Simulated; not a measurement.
# V_Zn in ZnS (F-43m), charge −1, part 2 of 2

How does the lattice of ZnS (F-43m) respond to V_Zn at charge −1, and which states lie at the filling edge? The model is a cell of 250 host atoms with 1 Zn taken out.

Plane-wave PAW DFT, PBEsol; relaxation and single points of a defect supercell at fixed charge in a uniform background.

So far. Step 3 (Single point): The largest moments in the atoms' spheres: S68 0.07, S76 0.07, S66 0.07, S116 0.06, S70 0.01, S20 0.01 μB.

## Step 4: Levels and charges at this geometry

Level of this step: plane-wave PAW DFT, PBEsol; single point of a supercell at fixed charge in a uniform background; PAW set soft_1.

The energy is taken again at one point at (¼, ¼, ¼), on the same structure. This run also reports how far each state near the gap is spread, and the spin density at the nuclei.

The sampling is now one point at (¼, ¼, ¼).

File qm1_M1.quarter/input.yaml:

```yaml
crystal:
  checkpoint: "../qm1_M1.relax_smeared.run"
  host: checkpoint
total_charge: -1
basis:
  ecutwfc: 420
  xc_grid: 2
hamiltonian:
  xc: pbesol
  pseudopotentials: { kind: paw, paw: { folder: soft_1 }, xc_functional: pbe }
kpoints:
  mp_grid: { grid: [1, 1, 1], shift: [0.25, 0.25, 0.25] }
magnetization:
  spin_polarized: true
  initial_magnetization: 1
  spin_locking: { lock_magnetization: hard }
scf:
  occupations: { method: fermi_dirac, width: 0.01 }
  max_iter: 60
output:
  forces: true
  charged_corrections:
    epsilon: 6.08
    static_epsilon: 8.98
    defect_position: [0.4, 0.4, 0.6]
  eigenvalues: true
  eigenstates: { localisation: true }
  efg: {}
checkpoint:
  read: "../qm1_M1.relax_smeared.run"
  write: "../qm1_M1.quarter.run"
  compress: false
  write_wavefunctions: false
  write_every: 100000
```

Command:

```bash
> dft run input.yaml --threads 32 --pin off --max-ram 84787MiB --backend cuda --events-out ev --progress --plain --runs-dir out --max-vram 78GiB
```

Numbers of over 12 decimals in the logs are rounded to 6 here.

The log of the run:

```text
[...]
GPU FFT provider: cuFFT
GPU libraries: cuBLAS 13.8.1, cuFFT 12.4.0, cuSOLVER 12.3.2
[...]
Crystal: 249 atoms, lattice volume = 4802.399 Å³
Basis set: ecut = 420 eV, 93729 PW (Γ), exchange–correlation on 256×256×256 points (8 copies of the dense FFT grid, shifted against one another)
Bands: 1369, of which v1, the nominal top of the filled ones, is band 1120 counted from 1 (1119 counted from 0)
Symmetry: 1 space group operations
[...]
k-points: 1
[...]
GPU buffer pool allocated for 2097152 grid points (all kernels)
[...]
GPU projectors: on the FFT box's points about the atoms, with room for 2223506 of them (8 bands a pass); [...]
[...]
SCF iter   1: F=—  HF=-517638.220814 eV  |Δ(HF+E_count)|=         —  Δρ=6.47e-4 (↑1.35e-4 ↓6.47e-4)  dr2=7.35e-2  dr2_m=4.64e-3  M=1.000 μB ∫|m|=1.073 μB  Hψ=39425
[...]
Absolute magnetization: 1.0677 μB (∫|ρ↑−ρ↓|, with the PAW one-centre terms)
[...]
Per-site moments (μB) at R_I (Å): [(5.54172990335223e-5, 0.956543), (0.00467216, 0.956971), (7.988119023409229e-5, 0.956781), [... 6 left out ...]
Free energy (F): -517638.208262 eV
[...]
Internal energy: -517638.192291 eV  (E = F + TS)
E sigma→0 (E₀):  -517638.200277 eV
Entropy (-TS):   -0.015971 eV (-0.064 meV/atom)
Fermi energy:    6.094845 (↑ 7.148917, ↓ 6.094845) eV
[...]
--- Forces (eV/Å), atoms counted from 1 ---
  atom   1  Zn    -0.00427661     0.00092418     0.00040877
  atom   2  S      0.00133778    -0.00012055     0.00088498
  [... 4 atoms left out ...]
  [... 243 more lines of this table ...]
  max |Σ_I F_I| component: 9.91e-6 eV/Å
--- PAW observables at the nuclei: V_zz in 10²¹ V/m², potentials from the cell's mean, atoms counted from 1 ---
  [...]
E_corr1          = +0.202724  (monopole, q²α_M/2εL)
[...]
--- Band table (eV) ---
[...]
[key lines of the parts left out:]
SCF converged after 18 iterations
Magnetization: 1.0000 μB (1120.0000 up, 1119.0000 down)
```

It took 37 s on 1 × NVIDIA GB200 with 32 threads of Arm Neoverse V2, shared host; peak memory 6.5 GiB.

Under PBEsol at one point at (¼, ¼, ¼) the largest force component on this structure is 0.09 eV/Å.

From eigenstates.tsv, first k-point; energies on the run's zero. The participation number counts the atoms that a state is spread over, of 249; bands count from 0.

```
spin  band  energy (eV)  occupation  participation  largest share on  share
down  1114        5.730        1.00          133.2               S68   0.02
down  1115        5.856        1.00           90.6               S76   0.06
down  1116        5.856        1.00           90.7               S68   0.07
down  1117        6.066        0.94            6.5               S66   0.37
down  1118        6.093        0.54           17.4              S116   0.18
down  1119        6.094        0.52           16.7               S68   0.21
down  1120        8.265        0.00          243.4              Zn41   0.01
down  1121        9.069        0.00          243.2              Zn15   0.01
down  1122        9.208        0.00          211.6              Zn65   0.01
down  1123        9.320        0.00          221.5               Zn5   0.01
down  1124        9.324        0.00          227.6              Zn53   0.01
  up  1114        5.715        1.00          121.7              S116   0.04
  up  1115        5.824        1.00           73.9               S68   0.08
  up  1116        5.825        1.00           73.6              S116   0.08
  up  1117        6.022        1.00            8.5               S66   0.32
  up  1118        6.024        1.00           39.0               S76   0.10
  up  1119        6.026        1.00           33.9              S116   0.13
  up  1120        8.262        0.00          243.5              Zn41   0.01
  up  1121        9.067        0.00          243.4              Zn15   0.01
  up  1122        9.208        0.00          212.9              Zn65   0.01
  up  1123        9.319        0.00          222.0               Zn5   0.01
  up  1124        9.323        0.00          227.7              Zn53   0.01
```

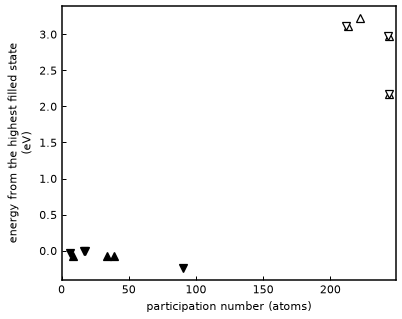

States next to the filling edge at the first k-point: energy against spread. Filled marks are occupied, open marks empty; triangles up and down are the spins.

The largest moments in the atoms' spheres: S68 0.08, S76 0.08, S116 0.07, S66 0.03, S60 0.01, S20 0.01 μB.

Contact couplings A = (2/3) μ0 ge μB gN μN ρs / (2S h), for each element's most abundant magnetic isotope:

```
 atom  isotope  distance from the centre (Å)  contact spin density (e/Å³)  A (MHz)
  S68      33S                          2.22                        0.263     13.4
  S76      33S                          2.22                        0.253     12.9
 S116      33S                          2.21                        0.241     12.3
Zn128     67Zn                          3.71                      -0.0751     -3.1
Zn119     67Zn                          3.71                      -0.0745     -3.1
 Zn79     67Zn                          3.71                      -0.0738     -3.1
Zn136     67Zn                          3.71                      -0.0734     -3.0
Zn176     67Zn                          3.71                      -0.0731     -3.0
Zn134     67Zn                          3.71                      -0.0713     -3.0
 Zn87     67Zn                          3.71                      -0.0710     -2.9
```

From the caveats of place-levels on the PBEsol run of this state at one point at (¼, ¼, ¼), each cut to its opening words:

- charge −1 (1 μB): how wide its charge is, is not read beside other atoms or cores, and a band state would take no correction

## Step 5: Results

```json
{
 "charge": "−1",
 "total moment": "1.00 μB, locked in the input",
 "energy gained in the first finished relaxation of this state as set up": "2.06 eV, from the randomly displaced start",
 "largest displacement from the ideal sites": "0.11 Å",
 "atoms nearest to the centre": "S 2.21, S 2.21, S 2.22, S 2.22, Zn 3.71, Zn 3.71, Zn 3.71, Zn 3.71, Zn 3.71, Zn 3.71, Zn 3.71, Zn 3.71, Zn 3.71, Zn 3.71 Å",
 "correction by place-levels, image charge and alignment (PBEsol)": "0.20 eV",
 "largest moment in an atom's sphere": "0.08 μB on S68, 2.2 Å from the centre; 2 others come within a tenth of that",
 "states at the filling edge": "filled in part"
}
```

**Reading.** At charge −1 the cell relaxes by 2.06 eV from its start (a figure that depends in part on that start) in its first finished relaxation; after the last one (PBEsol) atoms stand up to 0.11 Å from the ideal sites. place-levels (PBEsol) holds charge −1 at 1 μB, and puts (−1/−2) at 0.57 eV above the valence top, with a gap of 2.08 eV. The energy fell by 2.057 eV from the randomly displaced start; against the sites as typed, S66 ends farthest off, by 0.11 Å. Under PBEsol at one point at (¼, ¼, ¼), some levels at the filling edge are filled in part, under a smearing of 0.01 eV. Fixed occupations did not converge here, and a width of 0.01 eV did. Limits: one k-point off the zone centre stands for the whole zone; PBEsol makes the gap too small and tends to spread out bound carriers.

[Logs are printed without paths, hosts, clocks, repeated set-up lines and the standing remarks that a program may print on its own settings, such as how far it seeks lower states.]

[Hosts, paths, dates, database ids (printed as entryN), source tags and the programs' standing remarks are cut or masked in the printed files.]

[A defect's name tells the site on which it was built; relaxed atoms can leave that site.]

[For some hosts the program warned that the k-mesh of the response run may be too coarse for force constants and the static dielectric constant; such warnings are not shown here.]
